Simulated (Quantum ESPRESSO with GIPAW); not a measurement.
## 11B and 15N NMR of BN, calculated

Wanted: NMR shieldings for each site of BN.

Program: Quantum ESPRESSO with GIPAW 8.0dev (patched build). Level of theory: DFT, PBEsol, plane-wave PAW (pslibrary 1.0.0 recipes), scalar-relativistic, GIPAW; a patched development version of the program. Results are calculated unless marked as measured.

### Step 1. Starting point

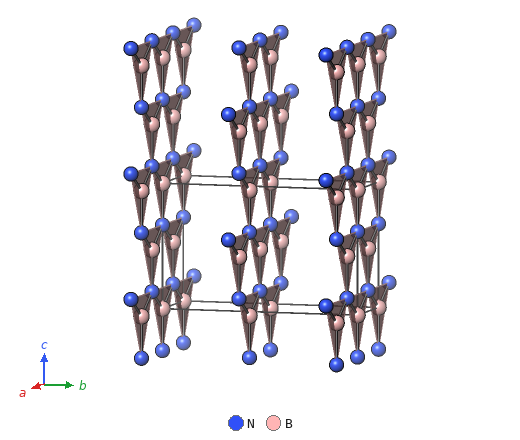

The cell as given, slightly off an axis (nitrogen blue, boron pink). 2×1×2 cells are drawn. This picture shows the conventional cell, with its axes. Some periodic images of atoms are drawn too.

The cell is a computed entry of the Materials Project; it need not be the form that is stable at ambient conditions.

A relaxation of the atoms beforehand (Quantum ESPRESSO with GIPAW) moved none by more than 0.003 Å.

### Step 2. The SCF step

First the ground state. The response equations take the occupied wavefunctions as exact, so conv_thr is set much tighter than for an energy. No empty states are asked for: the response is solved without them. The mesh has a spacing of 0.34 Å⁻¹ at most, and the FFT grid is set by hand so that the symmetry maps it on itself, as gipaw.x requires. The PAW files were made with ld1.x from the pslibrary 1.0.0 recipes, with GIPAW reconstruction switched on.

File scf.in:

```
&control
  calculation = 'scf'
  prefix = 'x'
  outdir = './tmp/'
  pseudo_dir = './'
/
&system
  ibrav = 0
  nat = 2
  ntyp = 2
  ecutwfc = 55
  ecutrho = 340
  nbnd = 4
  nr1 = 48
  nr2 = 48
  nr3 = 48
/
&electrons
  conv_thr = 1.0d-10
  mixing_beta = 0.7
  electron_maxstep = 100
/
ATOMIC_SPECIES
  N 14.007 N.pbesol-n-kjpaw_psl.1.0.0-gipaw.UPF
  B 10.810 B.pbesol-n-kjpaw_psl.1.0.0-gipaw.UPF
CELL_PARAMETERS angstrom
  0.00000000 3.49531583 2.16609124
  1.25163210 0.00000000 2.16609124
  1.25163210 3.49531583 0.00000000
ATOMIC_POSITIONS crystal
  N 0.66665134 0.66665134 0.33334866
  B 0.00004865 0.00004865 0.99995135
K_POINTS automatic
  9 9 9 0 0 0
```

Launch:

```console
$ mpirun -np 4 pw.x -nk 4 -in scf.in > scf.out
```

The program printed:

```text
[...]
as large as its charge; the limit is 4.5
     Functions over the limit replaced by smooth ones with the moment of the charge, as mend_augmentation asks: 2
     This moves results (see INPUT_PW). Waves and levels in the save fit builds from 8.0dev_s219 on
     using ibrav=0 with symmetry is DISCOURAGED, use correct ibrav instead

     bravais-lattice index     =            0
     lattice parameter (alat)  =       7.7707  a.u.
     unit-cell volume          =     127.8988 (a.u.)^3
     number of atoms/cell      =            2
     number of atomic types    =            2
     number of electrons       =         8.00
     number of Kohn-Sham states=            4
     kinetic-energy cutoff     =      55.0000  Ry
     charge density cutoff     =     340.0000  Ry
     scf convergence threshold =      1.0E-10
     mixing beta               =       0.7000
     number of iterations used =            8  plain     mixing
     Exchange-correlation= SLA-PW-PSX-PSC
                           (   1   4  10   8   0   0   0)
[...]
N                 5.00    14.00700     N ( 1.00)
     B                 3.00    10.81000     B ( 1.00)

      4 Sym. Ops. (no inversion) found
[...]
number of k points=   125

     Number of k-points >= 100: set verbosity='high' to print them.

     Dense  grid:    13527 G-vectors     FFT dimensions: (  48,  48,  48)

     Smooth grid:     7043 G-vectors     FFT dimensions: (  40,  24,  36)

     Check: negative core charge=   -0.000006

     Initial potential from superposition of free atoms

     starting charge       7.9997, renormalised to       8.0000
     Starting wfcs are    8 randomized atomic wfcs

     Self-consistent Calculation

     iteration #  1     ecut=    55.00 Ry     beta= 0.70
     Davidson diagonalization with overlap
     ethr =  1.00E-02,  avg # of iterations =  2.0

     total energy              =     -39.06150446 Ry
     estimated scf accuracy    <       0.39426031 Ry

     iteration #  2     ecut=    55.00 Ry     beta= 0.70
     Davidson diagonalization with overlap
     ethr =  4.93E-03,  avg # of iterations =  2.7

     total energy              =     -39.17515352 Ry
     estimated scf accuracy    <       0.16425908 Ry

     iteration #  3     ecut=    55.00 Ry     beta= 0.70
     Davidson diagonalization with overlap
     ethr =  2.05E-03,  avg # of iterations =  2.0

     total energy              =     -39.19633876 Ry
     estimated scf accuracy    <       0.00341004 Ry

[...]
negative rho (up, down):  2.742E-05 0.000E+00

[...]
negative rho (up, down):  5.611E-06 0.000E+00

[...]
negative rho (up, down):  3.973E-06 0.000E+00

[...]
total energy              =     -39.19908203 Ry
[...]
iteration # 14     ecut=    55.00 Ry     beta= 0.70
     Davidson diagonalization with overlap
     ethr =  1.45E-10,  avg # of iterations =  2.5

     negative rho (up, down):  3.805E-06 0.000E+00

     total energy              =     -39.19908204 Ry
     estimated scf accuracy    <          5.1E-09 Ry

     iteration # 15     ecut=    55.00 Ry     beta= 0.70
     Davidson diagonalization with overlap
     ethr =  6.40E-11,  avg # of iterations =  2.1

     negative rho (up, down):  3.802E-06 0.000E+00

     End of self-consistent calculation
     [one-electron energies left out]

!    total energy              =     -39.19908204 Ry
     total all-electron energy =      -158.766718 Ry
     estimated scf accuracy    <          9.3E-11 Ry

     The total energy is the sum of the following terms:
     one-electron contribution =      -9.65277457 Ry
     hartree contribution      =       8.99847255 Ry
     xc contribution           =      -8.71911195 Ry
     ewald contribution        =     -17.21954032 Ry
     one-center paw contrib.   =     -12.60612775 Ry

     convergence has been achieved in  15 iterations
[...]
JOB DONE.
```

It took 7.5 s on 4 MPI ranks of Arm Neoverse V1, shared host; peak memory 0.25 GiB.

It converged in 15 cycles to an estimated accuracy of 9e-11 Ry, on 125 irreducible k-points.

### Step 3. Shieldings

The job finds the current that a weak uniform field induces (applied as a long wave, q_gipaw) and the field that this current makes at each nucleus. On atoms with p or d valence electrons much of the paramagnetic part arises close to the nucleus, where the PAW partial waves rebuild the true states. pawproj makes the reconstruction use the PAW data sets' own projectors.

File nmr.in:

```
&inputgipaw
  job = 'nmr'
  prefix = 'x'
  tmp_dir = './tmp/'
  restart_mode = 'from_scratch'
  verbosity = 'low'
  q_gipaw = 0.01
  spline_ps = .true.
  conv_threshold = 1.0d-11
  use_nmr_macroscopic_shape = .false.
  pawproj(1) = .true.
  pawproj(2) = .true.
/
```

Launch:

```console
$ mpirun -np 4 gipaw.x -in nmr.in > nmr.out
```

The program printed:

```text
[banner, memory and clock lines left out]
[a note of our patched build left out]

     Parallelizing q-star over 1 images

     IMPORTANT: XC functional enforced from input :
     Exchange-correlation= PBESOL
                           (   1   4  10   8   0   0   0)
     Any further DFT definition will be discarded
     Please, verify this is what you really want

     In N.pbesol-n-kjpaw_psl.1.0.0-gipaw.UPF the largest augmentation function (projectors 1 and 4, L = 1) is 9.4 times
     as large as its charge; the limit is 4.5
     Functions over the limit replaced by smooth ones with the moment of the charge, as in the saved run: 2

     Check: negative core charge=   -0.000006

     negative rho (up, down):  3.802E-06 0.000E+00
[...]
alpha_pv=     35.6713 eV

     spline_ps is .false., expect some extrapolation errors

     q-space interpolation up to    66.00 Rydberg

     GIPAW job: nmr
     NMR macroscopic correction: no
[...]
Computing the magnetic susceptibility     isolve=0    ethr=  0.1000E-10
     Starting from scratch
     k-point #    1 of   125      pool #  1    cpu time:       0.4
[...]
End of magnetic susceptibility calculation

     f-sum rule (1st term):
            -7.7921         -0.0000          0.0000
             0.0000         -7.7881         -0.0000
            -0.0000         -0.0000         -7.7920

     f-sum rule (2nd term):
            -0.1088         -0.0000         -0.0000
             0.0000         -0.1128         -0.0000
            -0.0000          0.0000         -0.1088

     f-sum rule (should be    -7.9006):
            -7.9009         -0.0000          0.0000
             0.0000         -7.9010         -0.0000
            -0.0000         -0.0000         -7.9008

[... susceptibilities left out ...]
     Contributions to the NMR chemical shifts: -------------------------------

     Macroscopic shape contribution in ppm:                    0.00
             0.0000          0.0000          0.0000
             0.0000          0.0000          0.0000
             0.0000          0.0000          0.0000

     Core contribution in ppm:

     Atom  1  N   pos: (  0.304379  0.850012  0.702335)  core sigma:         235.22
     Atom  2  B   pos: (  0.304379  0.850012  0.000051)  core sigma:         164.77

     Bare contribution in ppm:

     Atom  1  N   pos: (  0.304379  0.850012  0.702335)  bare sigma:          -0.11
[...]
Atom  2  B   pos: (  0.304379  0.850012  0.000051)  bare sigma:         -63.94
[...]
Diamagnetic contribution in ppm:

     Atom  1  N   pos: (  0.304379  0.850012  0.702335)  dia sigma:           7.39
[...]
Atom  2  B   pos: (  0.304379  0.850012  0.000051)  dia sigma:           3.37
[...]
Paramagnetic contribution in ppm:

     Atom  1  N   pos: (  0.304379  0.850012  0.702335)  para sigma:         -86.39
[...]
Atom  2  B   pos: (  0.304379  0.850012  0.000051)  para sigma:         -41.48
[...]
Paramagnetic US occ-occ contribution in ppm:

     Atom  1  N   pos: (  0.304379  0.850012  0.702335)  para_oo sigma:          -0.41
[...]
Atom  2  B   pos: (  0.304379  0.850012  0.000051)  para_oo sigma:          -0.28
[...]
Paramagnetic US L_R Q_R contribution in ppm:

     Atom  1  N   pos: (  0.304379  0.850012  0.702335)  para_lq sigma:         -49.70
[...]
Atom  2  B   pos: (  0.304379  0.850012  0.000051)  para_lq sigma:          -3.55
[...]
Total NMR chemical shifts in ppm: ---------------------------------------
     (adopting the Simpson convention for anisotropy and asymmetry)-----------

     Atom  1  N   pos: (  0.304379  0.850012  0.702335)  Total sigma:         106.01
            29.4471          0.0000         -0.0000
             0.0000        255.8185          0.0000
            -0.0000         -0.0000         32.7557

     N       1    anisotropy:    224.72    eta:    0.0221
[...]
Atom  2  B   pos: (  0.304379  0.850012  0.000051)  Total sigma:          58.88
            46.6004         -0.0000         -0.0000
             0.0000         83.6100         -0.0000
            -0.0000         -0.0000         46.4398

     B       2    anisotropy:     37.09    eta:    0.0065
[...]
```

It took 71 s on 4 MPI ranks; peak memory 0.24 GiB; 4.7 min of CPU time.

The f-sum rule is met to 4.0e-4 of 7.9 (0.005 %). Converged shieldings require that this miss be small, but a small miss does not prove them. This build smooths some augmentation functions of the files as it reads them, which, it says, moves results; by how much was not measured here.

From the symmetric part of each tensor, with principal values σ11 ≤ σ22 ≤ σ33: σ_iso is their mean, the span is σ33 − σ11 and the skew 3(σ_iso − σ22)/span. (gipaw.x prints an anisotropy in another convention.)

```csv
site,atom no.,atoms in cell,σ_iso (ppm),span (ppm),skew
N,1,1,106.0,226.4,0.97
B,2,1,58.9,37.2,0.99
```

The macroscopic shape term is switched off. For a spherical sample the valence susceptibility of this run would add about 9 ppm to every site, a rough estimate, since the susceptibility converges slowly and lacks part of the PAW terms. Differences within the crystal don't depend on it, but shieldings of different compounds can't be compared to better than a few ppm without it.

In this run the largest span is that of N (site symmetry mm2), with principal values 29.4, 32.8 and 255.8 ppm.

11B also has a quadrupolar coupling here. It is not given: on PAW files the efg job of this gipaw.x leaves out the augmentation charge of neighbouring atoms and can miss by tens of per cent.

### Step 4. From shieldings to shifts

Covalently bonded atoms count as neighbours within 1.18 times the sum of their radii. Otherwise a cation's neighbours lie within 1.2 times its shortest bond (1.3 for large cations, each anion's radius taken off where they differ), and an anion's are the cations that count it.

```csv
site,atom no.,atoms in cell,surroundings,bonds (Å),σ_iso (ppm)
N,1,1,bound to B3,1.445,106.0
B,2,1,BN3,1.445,58.9
```

### Step 5. What came out

| Property | Result |
| --- | --- |
| 11B shielding without shape term | 58.9 ppm |
| 15N shielding without shape term | 106.0 ppm |

**Reading.** 11B has one site (BN3), with isotropic shielding 58.9 ppm (shape term left out). A shift needs a reference, δ = σ_ref − σ, fixed on measured compounds; for 11B of this kind at this level too few were at hand, or they scattered too widely about a line, so none is given. No sound run at another cutoff or mesh is at hand, so convergence rests on the f-sum rule and on experience with these files. This build of gipaw.x prints that it is not audited and that its numbers are no references by themselves. It also reports spline_ps as false although the input sets it; why was not traced. 1 further run of this session failed or came with warnings and is not shown (1 stopped by an error).

[Banner, clock, file and message-heading lines were taken out of the pw.x and gipaw.x logs.]

[Logs are printed without paths, hosts, clocks, repeated set-up lines and the standing remarks that a program may print on its own settings, such as how far it seeks lower states.]

[Hosts, paths, dates, database ids (printed as entryN), source tags and the programs' standing remarks are cut or masked in the printed files.]

[Where no reference line passes its bar on scatter, no shift is given, so a measured shift of this compound may stand uncompared.]
